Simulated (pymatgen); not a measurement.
# AlN seen with X-rays and with neutrons

AlN in the cubic space group Fm3̄m, with a = 3.956 Å. Both patterns were computed from this one structure by kinematic theory, for Cu Kα radiation (1.5418 Å) and neutrons of 1.1545 Å (nuclear scattering alone). The axis d doesn’t depend on the wavelength, so lines of the same planes stand at the same place.

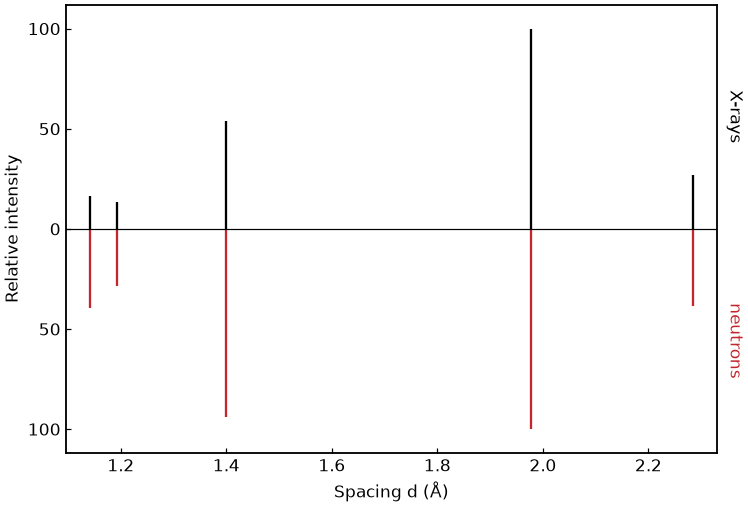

(200), at d = 1.978 Å, is the strongest line with both in the range shown. (220) goes from 54 % with X-rays to 94 % with neutrons. X-rays scatter from electrons, so Al with 13 of them outweighs N with 7, and the atoms' scattering falls off towards small d. Neutrons scatter from nuclei, without such a fall-off, and with scattering lengths that have nothing to do with the number of electrons: 3.4 fm for Al and 9.4 fm for N. The X-ray pattern was computed with B factors of 0.4 to 0.5 Å², the neutron pattern with B factors of 0.8 to 0.9 Å². Both patterns are scaled to their strongest line in the range shown; lines under about 1 % are missing. AlN normally takes another structure (P6₃mc).

Run times and hardware (pymatgen, AlN), all on 1 thread of Arm Neoverse N1, shared host:

| run | wall time |
| --- | --- |
| X-ray powder pattern | 2.6 s |
| neutron powder pattern | 3.6 s |
